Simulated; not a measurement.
# C6H7N: one molecule under many settings

Aim: run C6H7N under a spread of inputs, and see what each costs and gives.

The runs use an electronic-structure code, Gaussian basis; the settings change from run to run.

## 1. The molecule

The structure was relaxed beforehand with PBE0-D4 in a triple-zeta def2 set.

14 atoms, charge 0, spin multiplicity 1.

Atoms are counted from 1 here; the program's logs count them from 0.

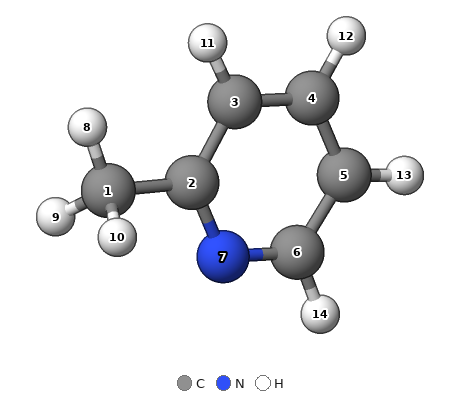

The geometry (carbon grey, nitrogen blue, hydrogen white); atoms are numbered from 1 in the order of the file.

## 2. B97/def2-SVPD

This run has charge -1, multiplicity 2, the search for lower states set to full.

File in.yaml:

```yaml
crystal:
  periodic: [false, false, false]
  atoms:
    - {symbol: C, position_ang: [1.543757, 0.579866, 1.478562]}
    - {symbol: C, position_ang: [0.509394, 0.249773, 0.450199]}
    - {symbol: C, position_ang: [-0.159272, -0.971265, 0.453570]}
    - {symbol: C, position_ang: [-1.108339, -1.225746, -0.521456]}
    - {symbol: C, position_ang: [-1.363065, -0.253800, -1.473318]}
    - {symbol: C, position_ang: [-0.647722, 0.931827, -1.397148]}
    - {symbol: N, position_ang: [0.263105, 1.185879, -0.467479]}
    - {symbol: H, position_ang: [1.684587, -0.236221, 2.187924]}
    - {symbol: H, position_ang: [2.499028, 0.795608, 0.994603]}
    - {symbol: H, position_ang: [1.253973, 1.478662, 2.027705]}
    - {symbol: H, position_ang: [0.065611, -1.709503, 1.214524]}
    - {symbol: H, position_ang: [-1.640659, -2.170333, -0.536962]}
    - {symbol: H, position_ang: [-2.095638, -0.404942, -2.256585]}
    - {symbol: H, position_ang: [-0.817861, 1.720894, -2.125341]}
basis:
  gaussian: {orbitals: def2-SVPD}
total_charge: -1
magnetization: {spin_polarized: true, initial_magnetization: 1}
hamiltonian: {xc: {name: B97}}
scf: {lower_state_search: full}
output: {forces: true}
```

On the command line:

```sh
> dft run in.yaml --threads 2 --pin off --events-out ev --progress --plain --max-ram 22528MiB --backend cpu
```

The log of the run, cut to the lines that bear on the results:

```text
Functional definition: B97
  name "B97"
  cite "Becke, J. Chem. Phys. 107, 8554 (1997) doi:10.1063/1.475007"
[...]
      + integral(e_c_pw_opposite_spin*poly(b97_u_opposite, cos0, cos1, cos2))
1637 factors; their error is unknown
[...]
mean field -7817.04008481 eV, -287.2709245368 hartree, gradient 1.7e-5 eV, S^2 0.757161; 9 other end points of the search recorded, 0 dependent functions left out
[...]
reference -7817.04011711 eV, -287.2709257237 hartree; 26, 25 occupied and 170, 171 virtual orbitals, 1637 factors
Total energy: -7817.04011711 eV, -287.2709257237 hartree
Atom 0 at     1.543757     0.579866     1.478562 Å, force    -0.089510    -0.143588    -0.011921 eV/Å
Atom 1 at     0.509394     0.249773     0.450199 Å, force    -0.093567    -1.852705     1.113393 eV/Å
Atom 2 at    -0.159272    -0.971265     0.453570 Å, force     1.547076     0.936804     1.246038 eV/Å
Atom 3 at    -1.108339    -1.225746    -0.521456 Å, force    -1.387590    -2.330690    -0.127878 eV/Å
Atom 4 at    -1.363065    -0.253800    -1.473318 Å, force     0.062514     1.707822    -1.057453 eV/Å
Atom 5 at    -0.647722     0.931827    -1.397148 Å, force    -1.544025    -0.700612    -1.396867 eV/Å
Atom 6 at     0.263105     1.185879    -0.467479 Å, force     1.577513     2.422094     0.297114 eV/Å
Atom 7 at     1.684587    -0.236221     2.187924 Å, force     0.060170    -0.308163     0.276430 eV/Å
Atom 8 at     2.499028     0.795608     0.994603 Å, force     0.483376     0.172942    -0.182747 eV/Å
Atom 9 at     1.253973     1.478662     2.027705 Å, force    -0.059221     0.470652     0.267455 eV/Å
Atom 10 at     0.065611    -1.709503     1.214524 Å, force     0.137741    -0.291432     0.358725 eV/Å
Atom 11 at    -1.640659    -2.170333    -0.536962 Å, force    -0.217628    -0.384966    -0.007221 eV/Å
Atom 12 at    -2.095638    -0.404942    -2.256585 Å, force    -0.314274    -0.004363    -0.375395 eV/Å
Atom 13 at    -0.817861     1.720894    -2.125341 Å, force    -0.162574     0.306205    -0.399673 eV/Å
Dipole moment:     0.073229    -0.225293     0.237719 e Å
```

It took 67 s on 2 threads of AMD EPYC 7R13, shared host; peak memory 1 GiB.

Largest force 2.906 eV/Å, ⟨S²⟩ 0.757.

## 3. BLYP/def2-SVP

Set apart from the defaults: unrestricted orbitals, atoms shaken by 0.08 Å, a grid of angular degree 11, D3(BJ) dispersion, the search for lower states set to light.

File in.yaml:

```yaml
crystal:
  periodic: [false, false, false]
  atoms:
    - {symbol: C, position_ang: [1.539719, 0.588490, 1.584385]}
    - {symbol: C, position_ang: [0.406476, 0.159431, 0.412137]}
    - {symbol: C, position_ang: [-0.116393, -0.925088, 0.622372]}
    - {symbol: C, position_ang: [-1.323192, -1.097895, -0.541044]}
    - {symbol: C, position_ang: [-1.209879, -0.514576, -1.548864]}
    - {symbol: C, position_ang: [-0.662850, 0.858497, -1.424230]}
    - {symbol: N, position_ang: [0.223548, 1.139439, -0.526316]}
    - {symbol: H, position_ang: [1.575277, -0.123494, 2.042540]}
    - {symbol: H, position_ang: [2.501065, 0.790360, 0.986686]}
    - {symbol: H, position_ang: [1.368652, 1.579768, 2.114629]}
    - {symbol: H, position_ang: [0.180083, -1.704538, 1.192242]}
    - {symbol: H, position_ang: [-1.744339, -2.198764, -0.393715]}
    - {symbol: H, position_ang: [-2.066230, -0.399242, -2.277295]}
    - {symbol: H, position_ang: [-0.737869, 1.728836, -2.202917]}
basis:
  gaussian: {orbitals: def2-SVP, final_grid: {core_spheres: 5, valence_spheres: 4, degree: 11}}
magnetization: {spin_polarized: true, initial_magnetization: 0}
hamiltonian: {xc: {name: BLYP}, dispersion: d3bj}
scf: {lower_state_search: light}
```

The command is unchanged.

The log of the run:

```text
Functional definition: BLYP
  name "BLYP"
  cite "Becke, Phys. Rev. A 38, 3098 (1988) doi:10.1103/PhysRevA.38.3098"
  cite "Lee, Yang & Parr, Phys. Rev. B 37, 785 (1988) doi:10.1103/PhysRevB.37.785"
  parameter beta = 0.0042
  parameter a = 0.04918
  parameter b = 0.132
  parameter c = 0.2533
  parameter d = 0.349
  exchange = b88_x(beta = beta)
  correlation = lyp_c(a = a, b = b, c = c, d = d)
1526 factors; their error is unknown
mean field evaluation 1: about -7793.4595 eV, gradient 5.5e1 eV
mean field evaluation 2: about -7773.9957 eV, gradient 8.0e1 eV
mean field evaluation 4: about -7809.1238 eV, gradient 1.2e1 eV
mean field evaluation 8: about -7809.7831 eV, gradient 6.9e-1 eV
mean field evaluation 16: about -7809.6872 eV, gradient 1.8e-3 eV
mean field -7809.68721007 eV, -287.0007113739 hartree, gradient 1.7e-5 eV, S^2 0.000000; 0 other end points of the search recorded, 0 dependent functions left out
reference -7809.68737391 eV, -287.0007173949 hartree; 25, 25 occupied and 108, 108 virtual orbitals, 1526 factors
Total energy: -7810.42736026 eV, -287.0279113916 hartree
```

It took 2.9 s on 2 threads of AMD EPYC 7R13, shared host.

⟨S²⟩ 0.000.

## 4. r2SCANh/6-31G*

Options: a grid of angular degree 11, D3(BJ) dispersion.

File in.yaml:

```yaml
crystal:
  periodic: [false, false, false]
  atoms:
    - {symbol: C, position_ang: [1.543757, 0.579866, 1.478562]}
    - {symbol: C, position_ang: [0.509394, 0.249773, 0.450199]}
    - {symbol: C, position_ang: [-0.159272, -0.971265, 0.453570]}
    - {symbol: C, position_ang: [-1.108339, -1.225746, -0.521456]}
    - {symbol: C, position_ang: [-1.363065, -0.253800, -1.473318]}
    - {symbol: C, position_ang: [-0.647722, 0.931827, -1.397148]}
    - {symbol: N, position_ang: [0.263105, 1.185879, -0.467479]}
    - {symbol: H, position_ang: [1.684587, -0.236221, 2.187924]}
    - {symbol: H, position_ang: [2.499028, 0.795608, 0.994603]}
    - {symbol: H, position_ang: [1.253973, 1.478662, 2.027705]}
    - {symbol: H, position_ang: [0.065611, -1.709503, 1.214524]}
    - {symbol: H, position_ang: [-1.640659, -2.170333, -0.536962]}
    - {symbol: H, position_ang: [-2.095638, -0.404942, -2.256585]}
    - {symbol: H, position_ang: [-0.817861, 1.720894, -2.125341]}
basis:
  gaussian: {orbitals: "6-31G*", final_grid: {core_spheres: 5, valence_spheres: 4, degree: 11}}
hamiltonian: {xc: {name: r2SCANh}, dispersion: d3bj}
output: {forces: true}
```

Same command.

The log of the run, cut to the lines that bear on the results:

```text
Warning: the engine holds no damping parameters fitted to this dispersion correction and functional, so the run takes those fitted to r2scanh beside the three-body term, which d3bj leaves out (hamiltonian.dispersion, under Limitations)
Functional definition: r2SCANh
  name "r2SCANh"
  cite "Bursch, Neugebauer, Ehlert & Grimme, J. Chem. Phys. 156, 134105 (2022) doi:10.1063/5.0086040"
  cite "Furness, Kaplan, Ning, Perdew & Sun, J. Phys. Chem. Lett. 11, 8208 (2020) doi:10.1021/acs.jpclett.0c02405"
  cite "Furness, Kaplan, Ning, Perdew & Sun, J. Phys. Chem. Lett. 11, 9248 (2020) doi:10.1021/acs.jpclett.0c03077"
  parent r2scan
[...]
1228 factors; integrals over basis functions are off by at most 8.6e-4 eV
[...]
mean field -7820.96965609 eV, -287.4153336175 hartree, gradient 6.1e-5 eV, S^2 0.000000; 0 other end points of the search recorded, 0 dependent functions left out
[...]
reference -7820.96967106 eV, -287.4153341679 hartree; 25, 25 occupied and 94, 94 virtual orbitals, 1228 factors
[...]
Atom 3 at    -1.108339    -1.225746    -0.521456 Å, force    -0.093706    -0.228385     0.034071 eV/Å
Atom 4 at    -1.363065    -0.253800    -1.473318 Å, force    -0.124607     0.025798    -0.167188 eV/Å
Atom 5 at    -0.647722     0.931827    -1.397148 Å, force    -0.039104     0.205012    -0.182261 eV/Å
Atom 6 at     0.263105     1.185879    -0.467479 Å, force     0.212563     0.371607     0.010618 eV/Å
Atom 7 at     1.684587    -0.236221     2.187924 Å, force     0.065360     0.001871     0.077595 eV/Å
Atom 8 at     2.499028     0.795608     0.994603 Å, force     0.034536     0.073146    -0.026540 eV/Å
Atom 9 at     1.253973     1.478662     2.027705 Å, force     0.018578     0.082393    -0.012931 eV/Å
Atom 10 at     0.065611    -1.709503     1.214524 Å, force    -0.022689    -0.058556     0.010554 eV/Å
Atom 11 at    -1.640659    -2.170333    -0.536962 Å, force    -0.011294    -0.039304     0.013033 eV/Å
Atom 12 at    -2.095638    -0.404942    -2.256585 Å, force    -0.073391    -0.050656    -0.054051 eV/Å
Atom 13 at    -0.817861     1.720894    -2.125341 Å, force     0.001512    -0.009117     0.007033 eV/Å
Dipole moment:    -0.147388    -0.341663     0.048935 e Å
```

Wall time 3.5 s (2 threads of AMD EPYC 7R13, shared host).

Largest force 0.428 eV/Å, dipole 1.80 D.

## 5. PBEsol/aug-pcseg-2

Options: D3(BJ) with three-body dispersion.

in.yaml, as its differences from that of step 4:

```diff
@@ -18,4 +18,3 @@
 basis:
-  gaussian: {orbitals: "6-31G*", final_grid: {core_spheres: 5, valence_spheres: 4, degree: 11}}
-hamiltonian: {xc: {name: r2SCANh}, dispersion: d3bj}
-output: {forces: true}
+  gaussian: {orbitals: aug-pcseg-2}
+hamiltonian: {xc: {name: PBEsol}, dispersion: d3bjatm}
```

On the command line:

```sh
> dft run in.yaml --threads 2 --pin off --events-out ev --progress --plain --max-ram 22528MiB --backend cuda --devices 0, --max-vram 18GiB
```

The log of the run:

```text
Functional definition: PBEsol
  name "PBEsol"
  cite "Perdew et al., Phys. Rev. Lett. 100, 136406 (2008) doi:10.1103/PhysRevLett.100.136406"
  cite "Perdew, Burke & Ernzerhof, Phys. Rev. Lett. 77, 3865 (1996) doi:10.1103/PhysRevLett.77.3865"
  parent pbesol
  exchange = pbesol_x
  correlation = pbesol_c
1823 factors; their error is unknown
mean field evaluation 1: about -7767.3408 eV, gradient 8.8e1 eV
mean field evaluation 2: about -7708.8098 eV, gradient 1.6e2 eV
mean field evaluation 4: about -7784.9435 eV, gradient 2.3e1 eV
mean field evaluation 8: about -7786.1556 eV, gradient 3.5e-1 eV
mean field evaluation 16: about -7786.0583 eV, gradient 7.8e-3 eV
mean field -7786.05833936 eV, -286.1323663915 hartree, gradient 7.6e-5 eV, S^2 0.000000; 0 other end points of the search recorded, 1 dependent functions left out
reference -7786.05841554 eV, -286.1323691913 hartree; 25, 25 occupied and 457, 457 virtual orbitals, 1823 factors
Total energy: -7786.19358774 eV, -286.1373366779 hartree
```

Run time: 7.5 s. Hardware: 1 × H100 (card shared with other runs) with 2 threads of AMD EPYC 7R13, shared host; peak host memory 1.1 GiB.

## 6. B97/6-31G*

in.yaml, as its differences from that of step 5:

```diff
@@ -18,3 +18,4 @@
 basis:
-  gaussian: {orbitals: aug-pcseg-2}
-hamiltonian: {xc: {name: PBEsol}, dispersion: d3bjatm}
+  gaussian: {orbitals: "6-31G*"}
+hamiltonian: {xc: {name: B97}}
+output: {forces: true}
```

On the command line:

```sh
> dft run in.yaml --threads 2 --pin off --events-out ev --progress --plain --max-ram 22528MiB --backend cpu
```

The log of the run, cut to the lines that bear on the results:

```text
Functional definition: B97
  name "B97"
  cite "Becke, J. Chem. Phys. 107, 8554 (1997) doi:10.1063/1.475007"
[...]
      + integral(e_c_pw_opposite_spin*poly(b97_u_opposite, cos0, cos1, cos2))
1228 factors; integrals over basis functions are off by at most 8.6e-4 eV
[...]
mean field -7823.39834474 eV, -287.5045862792 hartree, gradient 3.1e-5 eV, S^2 0.000000; 0 other end points of the search recorded, 0 dependent functions left out
[...]
reference -7823.39836260 eV, -287.5045869355 hartree; 25, 25 occupied and 94, 94 virtual orbitals, 1228 factors
Total energy: -7823.39836260 eV, -287.5045869355 hartree
Atom 0 at     1.543757     0.579866     1.478562 Å, force     0.201184     0.089517     0.183770 eV/Å
Atom 1 at     0.509394     0.249773     0.450199 Å, force     0.069498    -0.099253     0.148292 eV/Å
[...]
Atom 4 at    -1.363065    -0.253800    -1.473318 Å, force    -0.346678    -0.067347    -0.373225 eV/Å
Atom 5 at    -0.647722     0.931827    -1.397148 Å, force    -0.135123     0.284258    -0.350792 eV/Å
Atom 6 at     0.263105     1.185879    -0.467479 Å, force     0.356622     0.675618    -0.017467 eV/Å
Atom 7 at     1.684587    -0.236221     2.187924 Å, force     0.048478    -0.119824     0.137686 eV/Å
Atom 8 at     2.499028     0.795608     0.994603 Å, force     0.180523     0.039185    -0.045089 eV/Å
Atom 9 at     1.253973     1.478662     2.027705 Å, force    -0.016875     0.147030     0.118420 eV/Å
Atom 10 at     0.065611    -1.709503     1.214524 Å, force     0.028240    -0.122762     0.114614 eV/Å
Atom 11 at    -1.640659    -2.170333    -0.536962 Å, force    -0.084044    -0.148876    -0.001966 eV/Å
Atom 12 at    -2.095638    -0.404942    -2.256585 Å, force    -0.120525    -0.028710    -0.125413 eV/Å
Atom 13 at    -0.817861     1.720894    -2.125341 Å, force    -0.022641     0.125840    -0.111503 eV/Å
Dipole moment:    -0.148045    -0.338179     0.045839 e Å
```

Wall time 7 s (2 threads of AMD EPYC 7R13, shared host).

Largest force 0.764 eV/Å, dipole 1.79 D.

(Continued in part 2 of 2.)
